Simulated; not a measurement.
# Band structure of EuO by spin

EuO, cubic, space group Fm3̄m (No. 225); a = 5.144 Å. Calculated with the PBE+U functional (a plane-wave cutoff of 420 eV and 10 × 10 × 10 k-points). The cell of 2 atoms carries a moment of 7.00 μB. Zero is the Fermi level, the same for both spins.

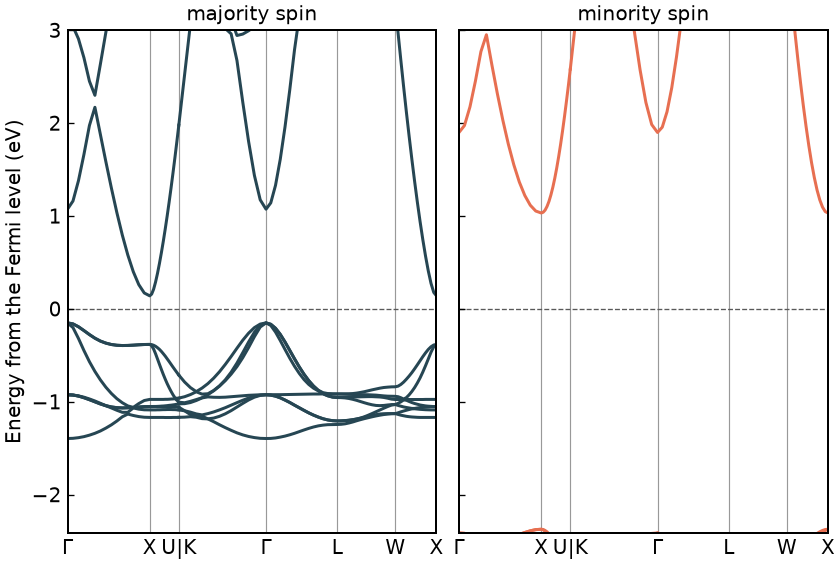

The majority spin has a gap of 0.29 eV at the Fermi level on these lines, from −0.15 to 0.14 eV. The minority spin has a gap of 3.41 eV at the Fermi level on these lines, from −2.37 to 1.03 eV. The bands are those of this one magnetic state; whether another order of the moments lies lower isn't tested here.

Measured cost: 22 s on 2 threads of Arm Neoverse N1, shared host (SCF, bands and DOS, PBE+U, spin-polarised, EuO, 2 atoms, k-mesh 10×10×10, cutoff 420 eV, dense mesh 16×16×16).
